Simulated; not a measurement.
# The cluster Rb2F2+ (doublet): a spread of methods and bases

How do the results and run time of the cluster Rb2F2+ (doublet) respond when the settings are drawn wide?

The runs use an electronic-structure code, Gaussian basis; the settings change from run to run.

1 further run of the same task is left out (set aside as unsound or not needed). Runs told in other sessions of the task aren't counted.

**1. The relaxed structure**

The structure was relaxed beforehand with PBE0-D4 in a triple-zeta def2 set. Rb takes a core potential in def2 sets; no spin-orbit term is included.

4 atoms, charge 1, spin multiplicity 2.

Atoms are counted from 1 here; the program's logs count them from 0.

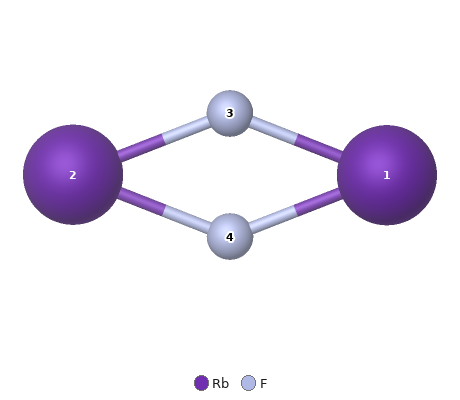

The structure; rubidium purple, fluorine light blue; atoms are numbered from 1 in the order of the file.

**2. wB97X/def2-SVP**

Set apart from the defaults: coordinates scaled by 0.92, finite nuclei.

Contents of in.yaml:

```yaml
crystal:
  periodic: [false, false, false]
  atoms:
    - {symbol: Rb, position_ang: [-1.928295, -0.085319, -1.220916]}
    - {symbol: Rb, position_ang: [1.929229, 0.084380, 1.219487]}
    - {symbol: F, position_ang: [-0.160993, -0.826475, 0.311961]}
    - {symbol: F, position_ang: [0.160058, 0.827415, -0.310532]}
basis:
  gaussian: {orbitals: def2-SVP, nuclear_model: gaussian}
total_charge: 1
magnetization: {spin_polarized: true, initial_magnetization: 1}
hamiltonian: {xc: {name: wB97X}}
output: {forces: true}
```

Run with:

```bash
> dft run in.yaml --threads 4 --pin off --events-out ev --progress --plain --max-ram 3916MiB
```

Output:

```text
Functional definition: wB97X
  name "wB97X"
  cite "Chai & Head-Gordon, J. Chem. Phys. 128, 084106 (2008) doi:10.1063/1.2834918"
  cite "Becke, J. Chem. Phys. 107, 8554 (1997) doi:10.1063/1.475007"
  parameter omega = 0.3/bohr
  parameter cx = 0.157706
  parameter cx1 = 0.726479
  parameter cx2 = 1.04760
  parameter cx3 = -5.70635
  parameter cx4 = 13.2794
  parameter css1 = -4.33879
  parameter css2 = 18.2308
  parameter css3 = -31.7430
  parameter css4 = 17.2901
  parameter cos1 = 2.37031
  parameter cos2 = -11.3995
  parameter cos3 = 6.58405
  parameter cos4 = -3.78132
  # The coefficients of nought are those of the uniform gas.
  exchange = spin_sum(e_x_unif_sr(omega)*poly(b97_u_x, 1 - cx, cx1, cx2, cx3, cx4)) + cx*exact_x_sr(omega)
      + exact_x_lr(omega)
  correlation = spin_sum(e_c_pw_same_spin*poly(b97_u_same, 1, css1, css2, css3, css4))
      + integral(e_c_pw_opposite_spin*poly(b97_u_opposite, 1, cos1, cos2, cos3, cos4))
724 factors; integrals over basis functions are off by at most 5.1e-4 eV
260 factors; integrals over basis functions are off by at most 3.8e-5 eV
mean field evaluation 1: about -6706.2404 eV, gradient 8.0e1 eV
mean field evaluation 2: about -6459.6478 eV, gradient 2.0e2 eV
mean field evaluation 4: about -6736.4229 eV, gradient 2.5e0 eV
mean field evaluation 8: about -6736.5270 eV, gradient 2.2e-1 eV
mean field evaluation 16: about -6736.5272 eV, gradient 3.0e-4 eV
mean field -6736.52724051 eV, -247.5628099065 hartree, gradient 3.2e-5 eV, S^2 0.753691; 0 other end points of the search recorded, 0 dependent functions left out
the calculation of the forces begins
reference -6736.52716016 eV, -247.5628069539 hartree; 18, 17 occupied and 58, 59 virtual orbitals, 724 factors
Total energy: -6736.52716016 eV, -247.5628069539 hartree
Atom 0 at    -1.928295    -0.085319    -1.220916 Å, force    -1.073618    -0.047303    -0.680009 eV/Å
Atom 1 at     1.929229     0.084380     1.219487 Å, force     1.074487     0.047202     0.678953 eV/Å
Atom 2 at    -0.160993    -0.826475     0.311961 Å, force    -0.335873    -1.727923     0.650901 eV/Å
Atom 3 at     0.160058     0.827415    -0.310532 Å, force     0.335004     1.728024    -0.649845 eV/Å
Dipole moment:     0.000834    -0.000805    -0.001291 e Å
```

It took 6.5 s on 4 threads of Arm Neoverse V2, shared host.

Largest force 1.877 eV/Å, ⟨S²⟩ 0.754.

**3. r2SCANh/def2-TZVPD**

Contents of in.yaml:

```yaml
crystal:
  periodic: [false, false, false]
  atoms:
    - {symbol: Rb, position_ang: [-2.095972, -0.092738, -1.327083]}
    - {symbol: Rb, position_ang: [2.096988, 0.091717, 1.325530]}
    - {symbol: F, position_ang: [-0.174993, -0.898343, 0.339088]}
    - {symbol: F, position_ang: [0.173977, 0.899364, -0.337534]}
basis:
  gaussian: {orbitals: def2-TZVPD}
total_charge: 1
magnetization: {spin_polarized: true, initial_magnetization: 1}
hamiltonian: {xc: {name: r2SCANh}}
```

Launched as before.

Output:

```text
Functional definition: r2SCANh
  name "r2SCANh"
  cite "Bursch, Neugebauer, Ehlert & Grimme, J. Chem. Phys. 156, 134105 (2022) doi:10.1063/5.0086040"
  cite "Furness, Kaplan, Ning, Perdew & Sun, J. Phys. Chem. Lett. 11, 8208 (2020) doi:10.1021/acs.jpclett.0c02405"
  cite "Furness, Kaplan, Ning, Perdew & Sun, J. Phys. Chem. Lett. 11, 9248 (2020) doi:10.1021/acs.jpclett.0c03077"
  parent r2scan
  parameter a = 0.1
  parameter k0 = 0.174
  parameter k1 = 0.065
  parameter a1 = 4.9479
  exchange = (1 - a)*r2scan_x(k0 = k0, k1 = k1, a1 = a1) + a*exact_x
  correlation = r2scan_c
1042 factors; their error is unknown
mean field evaluation 1: about -6700.4770 eV, gradient 9.6e1 eV
mean field evaluation 2: about -5961.0251 eV, gradient 2.0e2 eV
mean field evaluation 4: about -6739.4895 eV, gradient 3.0e1 eV
mean field evaluation 8: about -6742.5075 eV, gradient 1.4e0 eV
mean field evaluation 16: about -6742.5169 eV, gradient 1.1e-4 eV
mean field -6742.51691446 eV, -247.7829263641 hartree, gradient 3.1e-5 eV, S^2 0.756831; 0 other end points of the search recorded, 0 dependent functions left out
reference -6742.51693482 eV, -247.7829271125 hartree; 18, 17 occupied and 128, 129 virtual orbitals, 1042 factors
Total energy: -6742.51693482 eV, -247.7829271125 hartree
```

Wall time 4.9 s (4 threads of Arm Neoverse V2, shared host).

⟨S²⟩ 0.757.

**4. RPA/def2-TZVP**

Set apart from the defaults: multiplicity 4, atoms shaken by 0.08 Å, the search for lower states set to light.

Contents of in.yaml:

```yaml
crystal:
  periodic: [false, false, false]
  atoms:
    - {symbol: Rb, position_ang: [-2.166253, -0.178481, -1.503771]}
    - {symbol: Rb, position_ang: [2.128954, 0.114056, 1.420932]}
    - {symbol: F, position_ang: [-0.390720, -1.038937, 0.382082]}
    - {symbol: F, position_ang: [0.065092, 1.002281, -0.416132]}
basis:
  gaussian: {orbitals: def2-TZVP}
total_charge: 1
magnetization: {spin_polarized: true, initial_magnetization: 3}
hamiltonian: {xc: {name: HF}}
correlation: {method: rpa}
scf: {lower_state_search: light}
```

Launched as before.

Output:

```text
Functional definition: HF
  name "HF"
  cite "Fock, Z. Phys. 61, 126 (1930) doi:10.1007/BF01340294"
  parent pbe
  exchange = exact_x
  correlation = 0
1094 factors; integrals over basis functions are off by at most 1.1e-3 eV
mean field evaluation 1: about -6693.4894 eV, gradient 2.7e1 eV
mean field evaluation 2: about -6693.5012 eV, gradient 2.7e1 eV
mean field evaluation 4: about -6696.5350 eV, gradient 8.6e0 eV
mean field evaluation 8: about -6696.1449 eV, gradient 2.1e0 eV
mean field evaluation 16: about -6701.3382 eV, gradient 1.0e-1 eV
mean field evaluation 32: about -6701.3396 eV, gradient 4.2e-1 eV
mean field evaluation 64: about -6701.3119 eV, gradient 2.5e0 eV
mean field evaluation 96: about -6701.3383 eV, gradient 1.8e-6 eV
mean field evaluation 128: about -6701.3384 eV, gradient 4.2e-1 eV
mean field evaluation 160: about -6701.1969 eV, gradient 2.1e-1 eV
mean field evaluation 192: about -6701.3161 eV, gradient 3.4e0 eV
mean field evaluation 224: about -6696.1892 eV, gradient 5.6e-4 eV
mean field -6701.34028728 eV, -246.2697132260 hartree, gradient 2.8e-6 eV, S^2 3.758034; 14 other end points of the search recorded, 0 dependent functions left out
2 core orbitals not correlated: weight in the atoms' cores, before any rotation towards them, 1.000 or more for the frozen orbitals, at most 0.000 for the correlated occupied ones
reference -6701.34028728 eV, -246.2697132260 hartree; 17, 14 occupied and 109, 112 virtual orbitals, 1094 factors
Total energy: -6719.59789532 eV, -246.9406679460 hartree
```

Run time: 13 s. Hardware: 4 threads of Arm Neoverse V2, shared host.

⟨S²⟩ 3.758.

**5. SVWN5/def2-mTZVPP**

This run has multiplicity 4.

Contents of in.yaml:

```yaml
crystal:
  periodic: [false, false, false]
  atoms:
    - {symbol: Rb, position_ang: [-2.095972, -0.092738, -1.327083]}
    - {symbol: Rb, position_ang: [2.096988, 0.091717, 1.325530]}
    - {symbol: F, position_ang: [-0.174993, -0.898343, 0.339088]}
    - {symbol: F, position_ang: [0.173977, 0.899364, -0.337534]}
basis:
  gaussian: {orbitals: def2-mTZVPP}
total_charge: 1
magnetization: {spin_polarized: true, initial_magnetization: 3}
hamiltonian: {xc: {name: SVWN5}}
scf: {omitted_lower_state_checks: [starts]}
```

Same command.

Output:

```text
Functional definition: SVWN5
  name "SVWN5"
  cite "Dirac, Proc. Camb. Phil. Soc. 26, 376 (1930) doi:10.1017/S0305004100016108"
  cite "Slater, Phys. Rev. 81, 385 (1951) doi:10.1103/PhysRev.81.385"
  cite "Vosko, Wilk & Nusair, Can. J. Phys. 58, 1200 (1980) doi:10.1139/p80-159"
  exchange = slater_x
  correlation = vwn5_c
these checks for a lower state are left out or cut short: starts
952 factors; their error is unknown
mean field evaluation 1: about -6636.0758 eV, gradient 1.1e2 eV
mean field evaluation 2: about -5873.1915 eV, gradient 2.3e2 eV
mean field evaluation 4: about -6696.0537 eV, gradient 1.1e1 eV
mean field evaluation 8: about -6696.6398 eV, gradient 4.0e0 eV
mean field evaluation 16: about -6696.7305 eV, gradient 1.4e-2 eV
mean field -6696.73054558 eV, -246.1003083432 hartree, gradient 1.4e-5 eV, S^2 3.754239; 0 other end points of the search recorded, 0 dependent functions left out
reference -6696.73058345 eV, -246.1003097349 hartree; 19, 16 occupied and 95, 98 virtual orbitals, 952 factors
Total energy: -6696.73058345 eV, -246.1003097349 hartree
Checks for a lower state left out: starts
```

Run time: 1.1 s. Hardware: 4 threads of Arm Neoverse V2, shared host.

⟨S²⟩ 3.754.

**6. The runs in one table**

```
             level  charge  multiplicity  geometry  functions  energy (eV)   time
    wB97X/def2-SVP       1             2    scaled         76    -6736.527  6.5 s
r2SCANh/def2-TZVPD       1             2   relaxed        146    -6742.517  4.9 s
     RPA/def2-TZVP       1             4    shaken        128    -6719.598   13 s
 SVWN5/def2-mTZVPP       1             4   relaxed        114    -6696.731  1.1 s
```

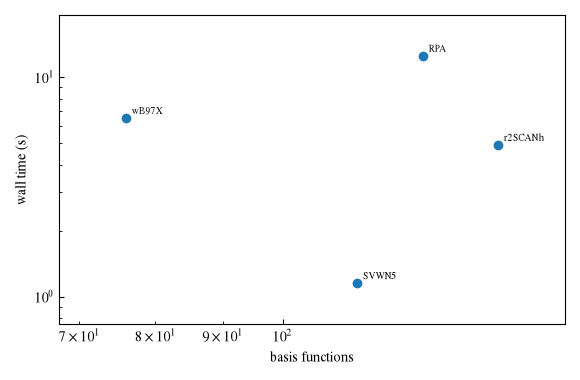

Wall time against the number of basis functions (shared host).

**7. What came out**

| quantity | value |
| --- | --- |
| runs | 4 |
| quickest | SVWN5/def2-mTZVPP, 1.1 s |
| slowest | RPA/def2-TZVP, 13 s |

In words: The runs differ in state or geometry as well as level, so their energies can't be set against each other. RPA/def2-TZVP took 11 times as long as SVWN5/def2-mTZVPP. The jobs differ in tasks and options as well as level.
